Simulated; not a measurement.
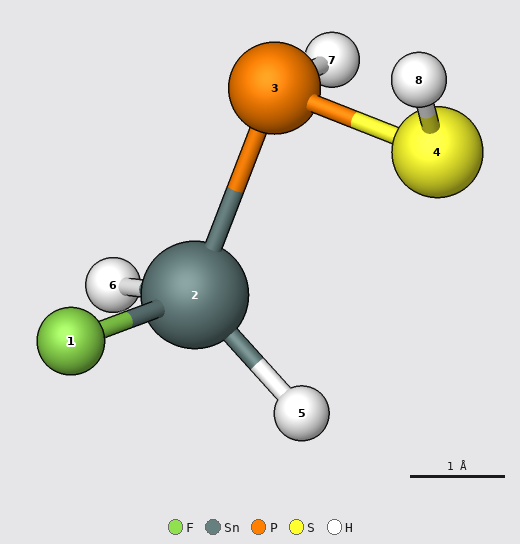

*The structure as given in the input (ball-and-stick view, seen at a tilt; atoms are numbered from 1 in the order of the input). Sticks mark near contacts.*

Bond lengths as drawn: F–Sn 1.93 Å, H–P 1.42 Å, H–S 1.34 Å, H–Sn 1.70 to 1.71 Å, P–S 2.12 Å and P–Sn 2.50 Å.

## Run report: SnPH$_{4}$SF, molecular dynamics (part 1 of 2)

SnPH$_{4}$SF, SMILES [F][SnH2][PH]S, computed with RKS BLYP-d4/def2-SVP.

The geometry comes from this level: PBE0-D4/def2-TZVP. Figures and captions count atoms from 1; the log counts them from 0 in places.

## What the program printed
```
Functional definition: BLYP
  name "BLYP"
  cite "Becke, Phys. Rev. A 38, 3098 (1988) doi:10.1103/PhysRevA.38.3098"
  cite "Lee, Yang & Parr, Phys. Rev. B 37, 785 (1988) doi:10.1103/PhysRevB.37.785"
  parameter beta = 0.0042
  parameter a = 0.04918
  parameter b = 0.132
  parameter c = 0.2533
  parameter d = 0.349
  exchange = b88_x(beta = beta)
  correlation = lyp_c(a = a, b = b, c = c, d = d)
1083 factors; their error is unknown
mean field evaluation 1: about -28724.2078 eV, gradient 4.2e1 eV
mean field evaluation 2: about -28692.2343 eV, gradient 1.4e2 eV
mean field evaluation 4: about -28727.3549 eV, gradient 6.9e0 eV
mean field evaluation 8: about -28727.4807 eV, gradient 1.8e-1 eV
mean field evaluation 16: about -28727.4439 eV, gradient 9.4e-5 eV
mean field -28727.44393874 eV, -1055.7140925880 hartree, gradient 1.8e-5 eV, S^2 0.000000; 0 other end points of the search recorded, 0 dependent functions left out
the calculation of the forces begins
reference -28727.44429357 eV, -1055.7141056275 hartree; 33, 33 occupied and 63, 63 virtual orbitals, 1083 factors
md step     0: t =     0.00 fs  T =  1312.5 K  F+E_penalty+E_count = -28727.91324452 eV  E_kin = 1.357230 eV  (27 SCF iters)
these checks for a lower state are left out or cut short: starts, cluster_reference, orbital_swaps, neighbouring_geometries, increment
1083 factors; their error is unknown
mean field -28727.38718218 eV, -1055.7120068227 hartree, gradient 1.0e-5 eV, S^2 0.000000; 0 other end points of the search recorded, 0 dependent functions left out
[... from here on the field's lines of each further geometry are left out, up to the last ...]
md step     1: t =     2.00 fs  T =  1317.5 K  F+E_penalty+E_count = -28727.85513033 eV  E_kin = 1.362417 eV  (29 SCF iters, 7 dispersion substeps)
md step     2: t =     4.00 fs  T =  1264.8 K  F+E_penalty+E_count = -28727.63844324 eV  E_kin = 1.307862 eV  (29 SCF iters, 7 dispersion substeps)
md step     3: t =     6.00 fs  T =  1054.4 K  F+E_penalty+E_count = -28727.38494806 eV  E_kin = 1.090355 eV  (28 SCF iters, 7 dispersion substeps)
md step     4: t =     8.00 fs  T =  1000.2 K  F+E_penalty+E_count = -28727.28579987 eV  E_kin = 1.034265 eV  (28 SCF iters, 7 dispersion substeps)
md step     5: t =    10.00 fs  T =  1028.1 K  F+E_penalty+E_count = -28727.25538444 eV  E_kin = 1.063139 eV  (28 SCF iters, 7 dispersion substeps)
md step     6: t =    12.00 fs  T =   974.9 K  F+E_penalty+E_count = -28727.18409939 eV  E_kin = 1.008095 eV  (28 SCF iters, 7 dispersion substeps)
md step     7: t =    14.00 fs  T =  1265.1 K  F+E_penalty+E_count = -28727.27967420 eV  E_kin = 1.308205 eV  (29 SCF iters, 7 dispersion substeps)
md step     8: t =    16.00 fs  T =  1229.1 K  F+E_penalty+E_count = -28727.33450984 eV  E_kin = 1.270996 eV  (29 SCF iters, 7 dispersion substeps)
md step     9: t =    18.00 fs  T =  1184.0 K  F+E_penalty+E_count = -28727.23130430 eV  E_kin = 1.224382 eV  (28 SCF iters, 7 dispersion substeps)
md step    10: t =    20.00 fs  T =  1159.0 K  F+E_penalty+E_count = -28727.21741168 eV  E_kin = 1.198548 eV  (28 SCF iters, 7 dispersion substeps)
md step    11: t =    22.00 fs  T =  1223.6 K  F+E_penalty+E_count = -28727.30619566 eV  E_kin = 1.265342 eV  (29 SCF iters, 7 dispersion substeps)
md step    12: t =    24.00 fs  T =  1131.5 K  F+E_penalty+E_count = -28727.29086536 eV  E_kin = 1.170095 eV  (28 SCF iters, 7 dispersion substeps)
md step    13: t =    26.00 fs  T =  1034.8 K  F+E_penalty+E_count = -28727.15208624 eV  E_kin = 1.070078 eV  (28 SCF iters, 7 dispersion substeps)
md step    14: t =    28.00 fs  T =   870.2 K  F+E_penalty+E_count = -28727.05426182 eV  E_kin = 0.899811 eV  (29 SCF iters, 7 dispersion substeps)
md step    15: t =    30.00 fs  T =   773.9 K  F+E_penalty+E_count = -28727.02410901 eV  E_kin = 0.800297 eV  (30 SCF iters, 7 dispersion substeps)
md step    16: t =    32.00 fs  T =   736.7 K  F+E_penalty+E_count = -28726.89551364 eV  E_kin = 0.761844 eV  (30 SCF iters, 7 dispersion substeps)
md step    17: t =    34.00 fs  T =   664.5 K  F+E_penalty+E_count = -28726.69826279 eV  E_kin = 0.687192 eV  (29 SCF iters, 7 dispersion substeps)
md step    18: t =    36.00 fs  T =   462.5 K  F+E_penalty+E_count = -28726.55715512 eV  E_kin = 0.478267 eV  (30 SCF iters, 7 dispersion substeps)
md step    19: t =    38.00 fs  T =   684.6 K  F+E_penalty+E_count = -28726.66207350 eV  E_kin = 0.707965 eV  (27 SCF iters, 7 dispersion substeps)
the calculation of the forces begins
reference -28726.45138586 eV, -1055.6776169422 hartree; 33, 33 occupied and 63, 63 virtual orbitals, 1083 factors
1083 factors; their error is unknown
mean field evaluation 192: about -28726.4510 eV, gradient 5.3e-4 eV
mean field -28726.45102991 eV, -1055.6776038612 hartree, gradient 2.2e-5 eV, S^2 0.000000; 1 other end points of the search recorded, 0 dependent functions left out
the calculation of the forces begins
reference -28726.45138586 eV, -1055.6776169422 hartree; 33, 33 occupied and 63, 63 virtual orbitals, 1083 factors
md step    20: t =    40.00 fs  T =   891.7 K  F+E_penalty+E_count = -28726.90418302 eV  E_kin = 0.922089 eV  (29 SCF iters, 7 dispersion substeps)
```

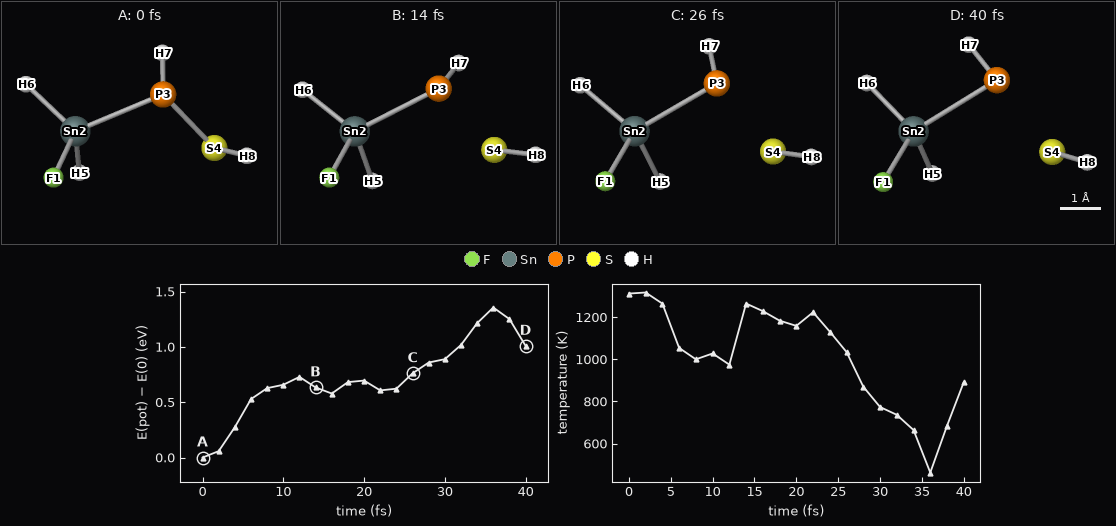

*Frames of the molecular dynamics (ball-and-stick, seen at a tilt) above the curves, on which the letters mark them.*

The trajectory kept here has 21 frames over 40 fs. The temperature starts at 1312 K, ranges from 463 to 1318 K and averages 876 K over the second half. The potential energy ends 1.009 eV above its first value. After an unweighted best fit of the last frame on the first, the root-mean-square displacement is 0.37 Å, and H7 has moved furthest (0.68 Å).

```
Total energy: -28726.90453898 eV, -1055.6942700122 hartree
Atom 0 at    -2.501353     0.844195     0.603466 Å, force     1.758282     0.371391    -0.456313 eV/Å
Atom 1 at    -0.500951     1.110758     0.051555 Å, force    -1.845355    -0.790982     0.880862 eV/Å
Atom 2 at     0.964571    -0.766077     1.138957 Å, force    -0.948091    -0.208181    -1.116449 eV/Å
Atom 3 at     0.819577    -1.902913    -1.211769 Å, force     0.406824     0.676857     1.174933 eV/Å
Atom 4 at    -0.507172     0.948696    -1.649412 Å, force    -0.034009     0.049942    -0.292231 eV/Å
Atom 5 at     0.098153     2.614815     0.670260 Å, force    -0.167504     0.202484     0.074965 eV/Å
Atom 6 at     1.766446     0.459022     1.072177 Å, force     0.708358    -0.643570    -0.478401 eV/Å
Atom 7 at     0.523208    -3.158753    -0.728335 Å, force     0.121494     0.342059     0.212633 eV/Å
Dipole moment:     0.553973     0.073440     0.012175 e Å
```

## Trajectory as extended XYZ (Å, eV, eV/Å), 21 frames, from step=0 to step=20
```
8
Properties=species:S:1:pos:R:3:forces:R:3 step=0 time_fs=0.0 energy=-28727.91324 temperature=1312.5
F    -2.2663    0.9888    0.7352   -1.0596  -0.1176   0.4401
Sn   -0.5070    1.2058   -0.0216    0.5802   0.2500  -0.3656
P     0.7610   -0.7736    0.8328    0.1126  -0.1304   1.0017
S     0.5513   -2.0367   -0.8610    0.0265  -0.1244  -1.0166
H    -0.7745    1.2021   -1.7050   -0.0454   0.0057  -0.4229
H     0.0483    2.6915    0.6115    0.1550   0.3833   0.1461
H     2.0193   -0.2049    0.4903    0.3775   0.1925  -0.0704
H     0.2601   -3.1303   -0.1382   -0.1468  -0.4592   0.2875
8
Properties=species:S:1:pos:R:3:forces:R:3 step=1 time_fs=2.0 energy=-28727.85513 temperature=1317.5
F    -2.2638    0.9858    0.7298   -1.2612  -0.1623   0.6048
Sn   -0.5116    1.2016   -0.0187    0.8037   0.7296  -0.9481
P     0.7620   -0.7581    0.8533    1.3020  -0.4486   0.1988
S     0.5667   -2.0314   -0.8829   -0.1153   0.2646  -0.8779
H    -0.8259    1.1225   -1.7329    0.0938   0.0673   0.0677
H     0.0377    2.7409    0.5941    0.0060  -0.0402  -0.0482
H     2.0897   -0.3218    0.3685   -0.5937   0.2323   0.5195
H     0.3177   -3.1615   -0.2201   -0.2354  -0.6428   0.4834
8
Properties=species:S:1:pos:R:3:forces:R:3 step=2 time_fs=4.0 energy=-28727.63844 temperature=1264.8
F    -2.2634    0.9827    0.7244   -1.4010  -0.1932   0.7195
Sn   -0.5149    1.1970   -0.0160    0.9522   1.0676  -1.4310
P     0.7664   -0.7458    0.8764    2.1324  -0.8282  -0.4871
S     0.5823   -2.0232   -0.9083   -0.4457  -0.5015  -0.2050
H    -0.8583    1.0484   -1.7611    0.2100   0.1479   0.4731
H     0.0238    2.7890    0.5739   -0.1015  -0.3904  -0.1821
H     2.1441   -0.4388    0.2692   -1.2457   0.4505   1.0656
H     0.3737   -3.2260   -0.2769   -0.1006   0.2474   0.0471
8
Properties=species:S:1:pos:R:3:forces:R:3 step=3 time_fs=6.0 energy=-28727.38495 temperature=1054.4
F    -2.2638    0.9792    0.7215   -1.4533  -0.2001   0.7685
Sn   -0.5160    1.1924   -0.0135    0.9909   1.1031  -1.8229
P     0.7725   -0.7363    0.9011    2.2329  -1.2267  -0.8081
S     0.5985   -2.0140   -0.9344   -0.6537  -1.3531   0.3356
H    -0.8675    0.9782   -1.7882    0.2803   0.2363   0.7888
H     0.0123    2.8116    0.5482   -0.1344  -0.5007  -0.2145
H     2.1456   -0.5475    0.2184   -1.2512   0.7572   1.2923
H     0.4315   -3.2959   -0.3287   -0.0116   1.1841  -0.3398
8
Properties=species:S:1:pos:R:3:forces:R:3 step=4 time_fs=8.0 energy=-28727.28580 temperature=1000.2
F    -2.2695    0.9746    0.7189   -1.3746  -0.1782   0.7563
Sn   -0.5168    1.1888   -0.0102    0.8866   0.8064  -2.0732
P     0.7823   -0.7270    0.9256    1.5232  -1.5621  -0.6855
S     0.6142   -2.0079   -0.9576   -0.6633  -1.3556   0.4002
H    -0.8688    0.9089   -1.8003    0.3146   0.3231   0.9654
H     0.0038    2.8032    0.5148   -0.1000  -0.3409  -0.1531
H     2.0886   -0.6321    0.2166   -0.5394   1.0381   1.0759
H     0.4905   -3.3177   -0.3927   -0.0471   1.2691  -0.2862
8
Properties=species:S:1:pos:R:3:forces:R:3 step=5 time_fs=10.0 energy=-28727.25538 temperature=1028.1
F    -2.2803    0.9713    0.7169   -1.1922  -0.1437   0.7111
Sn   -0.5181    1.1859   -0.0063    0.6796   0.4056  -2.0290
P     0.7947   -0.7184    0.9528   -0.0626  -1.7777  -0.0942
S     0.6306   -2.0038   -0.9790   -0.5822  -0.4887   0.1959
H    -0.8782    0.8514   -1.7767    0.3294   0.3685   0.8972
H    -0.0098    2.7861    0.4840   -0.0303  -0.0856  -0.0692
H     2.0063   -0.6741    0.2533    0.9780   1.2174   0.3088
H     0.5423   -3.2847   -0.4547   -0.1198   0.5040   0.0793
8
Properties=species:S:1:pos:R:3:forces:R:3 step=6 time_fs=12.0 energy=-28727.18410 temperature=974.9
F    -2.2961    0.9677    0.7164   -0.8587  -0.0988   0.6111
Sn   -0.5176    1.1813   -0.0035    0.3525   0.0810  -1.5456
P     0.8071   -0.7121    0.9819   -1.4202  -1.8760   0.3977
S     0.6464   -1.9997   -0.9995   -0.4764   0.8000  -0.0674
H    -0.8877    0.8171   -1.7127    0.2900   0.3140   0.4653
H    -0.0302    2.7699    0.4558    0.0575   0.1728   0.0142
H     1.9659   -0.6708    0.2998    2.2214   1.2581  -0.4287
H     0.5894   -3.2378   -0.5024   -0.1662  -0.6511   0.5534
8
Properties=species:S:1:pos:R:3:forces:R:3 step=7 time_fs=14.0 energy=-28727.27967 temperature=1265.1
F    -2.3178    0.9626    0.7187   -0.4026  -0.0367   0.4505
Sn   -0.5164    1.1748   -0.0013    0.0186  -0.0339  -0.5956
P     0.8198   -0.7082    1.0131   -0.6209  -1.8195  -0.3056
S     0.6615   -1.9958   -1.0180   -0.4002   1.2435   0.0541
H    -0.8789    0.7873   -1.6290    0.1416   0.1437  -0.3488
H    -0.0516    2.7659    0.4190    0.1131   0.3129   0.0712
H     2.0127   -0.6175    0.3210    1.2878   1.1127   0.0102
H     0.6337   -3.2303   -0.5367   -0.1374  -0.9226   0.6640
```

Cost: the run behind this (8 atoms in its input) needed 9 s of wall time on 4 threads of AMD EPYC 9R45. Launch command: `dft run in.yaml --threads 4 --pin off --events-out ev --progress --plain --max-ram 10444MiB`. The host was shared, so the time is rough. The program was a development build.
